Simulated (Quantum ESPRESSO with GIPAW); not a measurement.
## Al4C3: from the crystal structure to its NMR spectrum

Aim: the magnetic shielding of every site in Al4C3.

Program: Quantum ESPRESSO with GIPAW 8.0dev (patched build). Level of theory: DFT, PBEsol, plane-wave PAW (pslibrary 1.0.0 recipes), scalar-relativistic, GIPAW; a patched development version of the program. Results are calculated unless marked as measured.

## 1. The structure

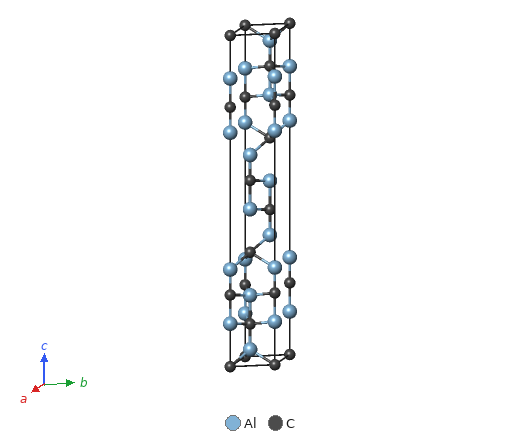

Start, viewed slightly off an axis; aluminium light blue, carbon dark grey. This picture shows the conventional cell, with its axes. Bonds to atoms that aren't drawn are left out. Some periodic images of atoms are drawn too.

The cell is an entry of the Crystallography Open Database; it need not be the form that is stable at ambient conditions.

This structure had its atoms relaxed beforehand (DFT, PBEsol, plane-wave PAW (pslibrary 1.0.0 recipes), Quantum ESPRESSO with GIPAW), starting from the database entry, since shieldings follow bond lengths closely.

## 2. Ground state

GIPAW is a response on top of the ground state, so the wavefunctions come first. Their errors pass straight into the induced current, hence the tight threshold. No empty states are asked for: the response is solved without them. The mesh has a spacing of 0.22 Å⁻¹ at most. The PAW files were made with ld1.x from the pslibrary 1.0.0 recipes, with GIPAW reconstruction switched on.

The input, scf.in:

```
&control
  calculation = 'scf'
  prefix = 'x'
  outdir = './tmp/'
  pseudo_dir = './'
/
&system
  ibrav = 0
  nat = 7
  ntyp = 2
  ecutwfc = 55
  ecutrho = 330
  nbnd = 12
/
&electrons
  conv_thr = 1.0d-10
  mixing_beta = 0.7
  electron_maxstep = 100
/
ATOMIC_SPECIES
  Al 26.982 Al.pbesol-n-kjpaw_psl.1.0.0-gipaw.UPF
  C 12.011 C.pbesol-n-kjpaw_psl.1.0.0-gipaw.UPF
CELL_PARAMETERS angstrom
  1.66450000 0.96099952 8.32666667
  -1.66450000 0.96099952 8.32666667
  0.00000000 -1.92199905 8.32666667
ATOMIC_POSITIONS crystal
  Al 0.70650358 0.70650358 0.70650358
  Al 0.29349642 0.29349642 0.29349642
  Al 0.87005958 0.87005958 0.87005958
  Al 0.12994042 0.12994042 0.12994042
  C -0.00000000 0.00000000 0.00000000
  C 0.78330344 0.78330344 0.78330344
  C 0.21669656 0.21669656 0.21669656
K_POINTS automatic
  10 10 10 0 0 0
```

On the command line:

```bash
$ mpirun -np 4 pw.x -nk 4 -in scf.in > scf.out
```

Log:

```text
using ibrav=0 with symmetry is DISCOURAGED, use correct ibrav instead

     bravais-lattice index     =            0
     lattice parameter (alat)  =      16.1489  a.u.
     unit-cell volume          =     539.2945 (a.u.)^3
     number of atoms/cell      =            7
     number of atomic types    =            2
     number of electrons       =        24.00
     number of Kohn-Sham states=           12
     kinetic-energy cutoff     =      55.0000  Ry
     charge density cutoff     =     330.0000  Ry
     scf convergence threshold =      1.0E-10
     mixing beta               =       0.7000
     number of iterations used =            8  plain     mixing
     Exchange-correlation= SLA-PW-PSX-PSC
                           (   1   4  10   8   0   0   0)
[...]
Al                3.00    26.98200     Al( 1.00)
     C                 4.00    12.01100     C ( 1.00)

     12 Sym. Ops., with inversion, found
[...]
number of k points=   116

     Number of k-points >= 100: set verbosity='high' to print them.

     Dense  grid:    54607 G-vectors     FFT dimensions: (  96,  96,  96)

     Smooth grid:    29763 G-vectors     FFT dimensions: (  80,  80,  80)

     Check: negative core charge=   -0.000002

     Initial potential from superposition of free atoms

     starting charge      23.9911, renormalised to      24.0000
     Starting wfcs are   28 randomized atomic wfcs

     Self-consistent Calculation

     iteration #  1     ecut=    55.00 Ry     beta= 0.70
     Davidson diagonalization with overlap
     ethr =  1.00E-02,  avg # of iterations =  2.0

     total energy              =    -207.65266580 Ry
     estimated scf accuracy    <       1.82818007 Ry

     iteration #  2     ecut=    55.00 Ry     beta= 0.70
     Davidson diagonalization with overlap
     ethr =  7.62E-03,  avg # of iterations =  3.3

     total energy              =    -208.23211320 Ry
     estimated scf accuracy    <       1.23135832 Ry

     iteration #  3     ecut=    55.00 Ry     beta= 0.70
     Davidson diagonalization with overlap
     ethr =  5.13E-03,  avg # of iterations =  2.6

     total energy              =    -208.41776206 Ry
     estimated scf accuracy    <       0.11676820 Ry

[...]
total energy              =    -208.45774195 Ry
[...]
iteration # 25     ecut=    55.00 Ry     beta= 0.70
     Davidson diagonalization with overlap
     ethr =  6.58E-13,  avg # of iterations =  3.9

     total energy              =    -208.45774195 Ry
     estimated scf accuracy    <          2.1E-10 Ry

     iteration # 26     ecut=    55.00 Ry     beta= 0.70
     Davidson diagonalization with overlap
     ethr =  6.58E-13,  avg # of iterations =  1.9

     End of self-consistent calculation
     [one-electron energies left out]

!    total energy              =    -208.45774195 Ry
     total all-electron energy =     -2166.505724 Ry
     estimated scf accuracy    <          7.4E-11 Ry

     The total energy is the sum of the following terms:
     one-electron contribution =      12.60898213 Ry
     hartree contribution      =       8.53407081 Ry
     xc contribution           =     -24.46533062 Ry
     ewald contribution        =     -52.63770167 Ry
     one-center paw contrib.   =    -152.49776260 Ry

     convergence has been achieved in  26 iterations
[...]
JOB DONE.
```

Elapsed: 7.1 min, on 4 MPI ranks of Arm Neoverse V1, shared host; peak memory 1 GiB; 28 min of CPU time.

It converged in 26 cycles to an estimated accuracy of 7e-11 Ry, on 116 irreducible k-points.

## 3. Shieldings

A uniform field breaks periodicity, so gipaw.x applies it as a wave of small q and takes the limit. It solves for the first-order states, builds the induced current and gets the field at each nucleus by Biot–Savart; the PAW spheres add what the smooth waves miss near the nuclei. pawproj makes the reconstruction use the PAW data sets' own projectors.

The input, nmr.in:

```
&inputgipaw
  job = 'nmr'
  prefix = 'x'
  tmp_dir = './tmp/'
  restart_mode = 'from_scratch'
  verbosity = 'low'
  q_gipaw = 0.01
  spline_ps = .true.
  conv_threshold = 1.0d-11
  use_nmr_macroscopic_shape = .false.
  pawproj(1) = .true.
  pawproj(2) = .true.
/
```

On the command line:

```bash
$ mpirun -np 4 gipaw.x -in nmr.in > nmr.out
```

Log:

```text
[banner, memory and clock lines left out]
[a note of our patched build left out]

     Parallelizing q-star over 1 images

     IMPORTANT: XC functional enforced from input :
     Exchange-correlation= PBESOL
                           (   1   4  10   8   0   0   0)
     Any further DFT definition will be discarded
     Please, verify this is what you really want

     Check: negative core charge=   -0.000002
[...]
WARNING: some symmetry operations do not permute x, y and z, so the susceptibility and the shape term are
     wrong: all shieldings move alike (in wurtzite BN nosym gave 13 and 6 ppm more at 3 and 6 points an axis).
     Run pw.x with nosym, and raise the mesh until the susceptibility stays

     alpha_pv=     27.4500 eV

     spline_ps is .false., expect some extrapolation errors

     q-space interpolation up to    66.00 Rydberg

     GIPAW job: nmr
     NMR macroscopic correction: no
[...]
Computing the magnetic susceptibility     isolve=0    ethr=  0.1000E-10
     Starting from scratch
     k-point #    1 of   116      pool #  1    cpu time:       1.2
[...]
End of magnetic susceptibility calculation

     f-sum rule (1st term):
           -23.9822          0.0000         -0.0000
            -0.0000        -23.9822         -0.0000
            -0.0000         -0.0000        -23.9605

     f-sum rule (2nd term):
            -0.1256          0.0000         -0.0000
            -0.0000         -0.1256         -0.0000
             0.0000         -0.0000         -0.1249

     f-sum rule (should be   -24.0847):
           -24.1078          0.0000         -0.0000
            -0.0000        -24.1078         -0.0000
            -0.0000         -0.0000        -24.0853

[... susceptibilities left out ...]
     Contributions to the NMR chemical shifts: -------------------------------

     Macroscopic shape contribution in ppm:                    0.00
             0.0000          0.0000          0.0000
             0.0000          0.0000          0.0000
             0.0000          0.0000          0.0000

     Core contribution in ppm:

     Atom  1  Al  pos: ( -0.000000 -0.000000  2.065208)  core sigma:         765.91
     Atom  2  Al  pos: (  0.000000 -0.000000  0.857931)  core sigma:         765.91
     Atom  3  Al  pos: (  0.000000 -0.000000  2.543304)  core sigma:         765.91
     Atom  4  Al  pos: (  0.000000 -0.000000  0.379834)  core sigma:         765.91
     Atom  5  C   pos: (  0.000000  0.000000  0.000000)  core sigma:         199.99
     Atom  6  C   pos: (  0.000000 -0.000000  2.289704)  core sigma:         199.99
     Atom  7  C   pos: ( -0.000000 -0.000000  0.633434)  core sigma:         199.99

     Bare contribution in ppm:

     Atom  1  Al  pos: ( -0.000000 -0.000000  2.065208)  bare sigma:         -18.87
[...]
Atom  2  Al  pos: (  0.000000 -0.000000  0.857931)  bare sigma:         -18.87
[...]
Atom  3  Al  pos: (  0.000000 -0.000000  2.543304)  bare sigma:         -20.12
[...]
Atom  4  Al  pos: (  0.000000 -0.000000  0.379834)  bare sigma:         -20.12
[...]
Atom  5  C   pos: (  0.000000  0.000000  0.000000)  bare sigma:         -23.38
[...]
Atom  6  C   pos: (  0.000000 -0.000000  2.289704)  bare sigma:         -13.38
[...]
Atom  7  C   pos: ( -0.000000 -0.000000  0.633434)  bare sigma:         -13.38
[...]
Diamagnetic contribution in ppm:

     Atom  1  Al  pos: ( -0.000000 -0.000000  2.065208)  dia sigma:           2.28
[...]
Atom  2  Al  pos: (  0.000000 -0.000000  0.857931)  dia sigma:           2.28
[...]
Atom  3  Al  pos: (  0.000000 -0.000000  2.543304)  dia sigma:           2.56
[...]
Atom  4  Al  pos: (  0.000000 -0.000000  0.379834)  dia sigma:           2.56
[...]
Atom  5  C   pos: (  0.000000  0.000000  0.000000)  dia sigma:           4.33
[...]
Atom  6  C   pos: (  0.000000 -0.000000  2.289704)  dia sigma:           4.64
[...]
Atom  7  C   pos: ( -0.000000 -0.000000  0.633434)  dia sigma:           4.64
[...]
Paramagnetic contribution in ppm:

     Atom  1  Al  pos: ( -0.000000 -0.000000  2.065208)  para sigma:        -297.55
[...]
Atom  2  Al  pos: (  0.000000 -0.000000  0.857931)  para sigma:        -297.55
[...]
Atom  3  Al  pos: (  0.000000 -0.000000  2.543304)  para sigma:        -311.02
[...]
Atom  4  Al  pos: (  0.000000 -0.000000  0.379834)  para sigma:        -311.02
[...]
Atom  5  C   pos: (  0.000000  0.000000  0.000000)  para sigma:         -53.46
[...]
Atom  6  C   pos: (  0.000000 -0.000000  2.289704)  para sigma:         -47.27
[...]
Atom  7  C   pos: ( -0.000000 -0.000000  0.633434)  para sigma:         -47.27
[...]
Paramagnetic US occ-occ contribution in ppm:

     Atom  1  Al  pos: ( -0.000000 -0.000000  2.065208)  para_oo sigma:          -0.66
[...]
Atom  2  Al  pos: (  0.000000 -0.000000  0.857931)  para_oo sigma:          -0.66
[...]
Atom  3  Al  pos: (  0.000000 -0.000000  2.543304)  para_oo sigma:          -0.69
[...]
Atom  4  Al  pos: (  0.000000 -0.000000  0.379834)  para_oo sigma:          -0.69
[...]
Atom  5  C   pos: (  0.000000  0.000000  0.000000)  para_oo sigma:          -0.10
[...]
Atom  6  C   pos: (  0.000000 -0.000000  2.289704)  para_oo sigma:          -0.19
[...]
Atom  7  C   pos: ( -0.000000 -0.000000  0.633434)  para_oo sigma:          -0.19
[...]
Paramagnetic US L_R Q_R contribution in ppm:

     Atom  1  Al  pos: ( -0.000000 -0.000000  2.065208)  para_lq sigma:           4.98
[...]
Atom  2  Al  pos: (  0.000000 -0.000000  0.857931)  para_lq sigma:           4.98
[...]
Atom  3  Al  pos: (  0.000000 -0.000000  2.543304)  para_lq sigma:           5.80
[...]
Atom  4  Al  pos: (  0.000000 -0.000000  0.379834)  para_lq sigma:           5.80
[...]
Atom  5  C   pos: (  0.000000  0.000000  0.000000)  para_lq sigma:         -24.78
[...]
Atom  6  C   pos: (  0.000000 -0.000000  2.289704)  para_lq sigma:         -25.45
[...]
Atom  7  C   pos: ( -0.000000 -0.000000  0.633434)  para_lq sigma:         -25.45
[...]
Total NMR chemical shifts in ppm: ---------------------------------------
     (adopting the Simpson convention for anisotropy and asymmetry)-----------

     Atom  1  Al  pos: ( -0.000000 -0.000000  2.065208)  Total sigma:         456.09
           421.1535          0.0000          0.0000
            -0.0000        421.1535         -0.0000
            -0.0000         -0.0000        525.9682

     Al      1    anisotropy:    104.81    eta:    0.0000
[...]
Atom  2  Al  pos: (  0.000000 -0.000000  0.857931)  Total sigma:         456.09
[... its tensor is left out ...]
     Atom  3  Al  pos: (  0.000000 -0.000000  2.543304)  Total sigma:         442.45
           462.5047         -0.0000         -0.0000
             0.0000        462.5047         -0.0000
             0.0000         -0.0000        402.3512

     Al      3    anisotropy:    -60.15    eta:    0.0000
[...]
Atom  4  Al  pos: (  0.000000 -0.000000  0.379834)  Total sigma:         442.45
[... its tensor is left out ...]
     Atom  5  C   pos: (  0.000000  0.000000  0.000000)  Total sigma:         102.59
            90.3949         -0.0000         -0.0000
             0.0000         90.3949         -0.0000
            -0.0000         -0.0000        126.9797

     C       5    anisotropy:     36.58    eta:    0.0000
[...]
Atom  6  C   pos: (  0.000000 -0.000000  2.289704)  Total sigma:         118.34
           117.7545         -0.0000          0.0000
            -0.0000        117.7545         -0.0000
            -0.0000         -0.0000        119.5057

     C       6    anisotropy:      1.75    eta:    0.0000
[...]
Atom  7  C   pos: ( -0.000000 -0.000000  0.633434)  Total sigma:         118.34
[... its tensor is left out ...]
```

Run time: 53 min. Hardware: 4 MPI ranks; peak memory 0.83 GiB.

The f-sum rule is met to 0.023 of 24.1 (0.10 %). Converged shieldings require that this miss be small, but a small miss does not prove them. gipaw.x warns that with these symmetry operations the susceptibility and the shape term are unreliable; the other terms are not touched.

From the symmetric part of each tensor, with principal values σ11 ≤ σ22 ≤ σ33: σ_iso is their mean, the span is σ33 − σ11 and the skew 3(σ_iso − σ22)/span. (gipaw.x prints an anisotropy in another convention.)

| site | atom no. | atoms in cell | σ_iso (ppm) | span (ppm) | skew |
| --- | --- | --- | --- | --- | --- |
| Al(1) | 1 | 2 | 456.1 | 104.8 | 1.00 |
| Al(2) | 3 | 2 | 442.5 | 60.2 | -1.00 |
| C(1) | 5 | 1 | 102.6 | 36.6 | 1.00 |
| C(2) | 6 | 2 | 118.3 | 1.8 | 1.00 |

The macroscopic shape term is switched off. For a spherical sample the valence susceptibility of this run would add about 6 ppm to every site, a rough estimate, since the susceptibility converges slowly and lacks part of the PAW terms, above all in hexagonal and trigonal cells. Differences within the crystal don't depend on it, but shieldings of different compounds can't be compared to better than a few ppm without it.

An axis of order three or more runs through Al(1), Al(2), C(1) and C(2), so two principal values coincide and the skew is ±1. In this run the largest span is that of Al(1) (site symmetry 3m), with principal values 421.2, 421.2 and 526.0 ppm.

How the isotropic values are made up (ppm). The core part is that of the free atom's core; bare is the current of the smooth valence states; the last two are what the PAW spheres add to the diamagnetic and the paramagnetic current:

| site | core | bare | reconstruction, dia | reconstruction, para |
| --- | --- | --- | --- | --- |
| Al(1) | 765.9 | -18.9 | 2.3 | -293.2 |
| Al(2) | 765.9 | -20.1 | 2.6 | -305.9 |
| C(1) | 200.0 | -23.4 | 4.3 | -78.3 |
| C(2) | 200.0 | -13.4 | 4.6 | -72.9 |

27Al also has a quadrupolar coupling here. It is not given: on PAW files the efg job of this gipaw.x leaves out the augmentation charge of neighbouring atoms and can miss by tens of per cent.

## 4. From shieldings to shifts

Spectra are read against a reference compound, and shifts rise as shieldings fall. A slope other than one corrects for the functional's tendency to overstate or understate differences of shielding.

Reference lines, from the same functional and files: 27Al bound to N, or without O or F neighbours: δ = (541.4 − σ) / 0.839, zero at aqueous Al3+, fitted to 4 measured values, from AlCl3, AlN, AlP and KAlH4, with a scatter of 2.1 ppm r.m.s., with σ taken with the shape term of a sphere (6.2 ppm here); 13C: δ = (162.2 − σ), zero at TMS, fitted to 5 measured values, from C, Li2CO3, MgCO3, Na2CO3 and SiC, with a scatter of 0.85 ppm r.m.s., on σ without the shape term. Kinds of site that fitted badly were split off after the misses were seen, so the scatter is that of the points kept.

Covalently bonded atoms count as neighbours within 1.18 times the sum of their radii. Otherwise a cation's neighbours lie within 1.2 times its shortest bond (1.3 for large cations, each anion's radius taken off where they differ), and an anion's are the cations that count it.

| site | atom no. | atoms in cell | surroundings | bonds (Å) | δ_iso (ppm) |
| --- | --- | --- | --- | --- | --- |
| Al(1) | 1 | 2 | AlC4 | 1.92 to 2.16 | 94.3 |
| Al(2) | 3 | 2 | AlC4 | 1.95 to 2.17 | 110.6 |
| C(1) | 5 | 1 | CAl6 | 2.164 | 59.7 |
| C(2) | 6 | 2 | CAl5 | 1.92 to 2.17 | 43.9 |

The 2 Al sites spread over 13.6 ppm in shielding, from Al(2) (least shielded) to Al(1). By surroundings the C shifts are 5-coordinate: 43.9; 6-coordinate: 59.7 ppm.

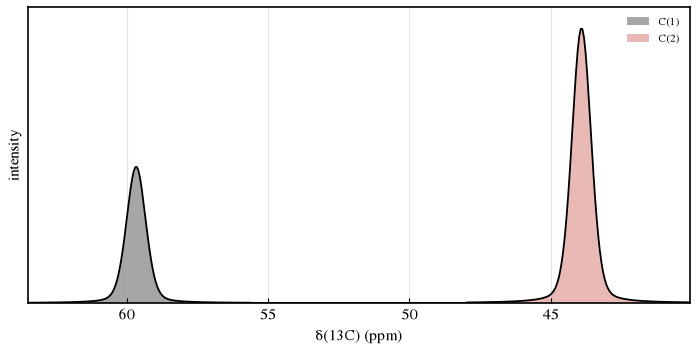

Simulated spectrum: 13C MAS at 8 kHz, 7.05 T (75.5 MHz), lines broadened by 0.8 ppm; rigid lattice, with dipolar and J couplings left out. Lines over 1.5 % of the strongest (ppm: area): 59.7: 0.50, 43.9: 1.00.

At this broadening the 2 isotropic lines are resolved.

## 5. Summary of results

* 27Al shift: 110.6, 94.3 ppm
* 13C shift: 59.7, 43.9 ppm

In words: 27Al has 2 sites, in the ratio 1:1: Al(2) (AlC4) at a shift of 110.6 and Al(1) (AlC4) at a shift of 94.3 ppm. 13C has 2 sites, in the ratio 1:2: C(1) (CAl6) at a shift of 59.7 and C(2) (CAl5) at a shift of 43.9 ppm. No sound run at another cutoff or mesh is at hand, so convergence rests on the f-sum rule and on experience with these files. This build of gipaw.x prints that it is not audited and that its numbers are no references by themselves. It also reports spline_ps as false although the input sets it; why was not traced. The sphere term behind these shifts is unreliable in hexagonal and trigonal cells, by up to a few ppm.

[Banner, clock, file and message-heading lines were taken out of the pw.x and gipaw.x logs.]

[Logs are printed without paths, hosts, clocks, repeated set-up lines and the standing remarks that a program may print on its own settings, such as how far it seeks lower states.]

[Hosts, paths, dates, database ids (printed as entryN), source tags and the programs' standing remarks are cut or masked in the printed files.]

[Where no reference line passes its bar on scatter, no shift is given, so a measured shift of this compound may stand uncompared.]
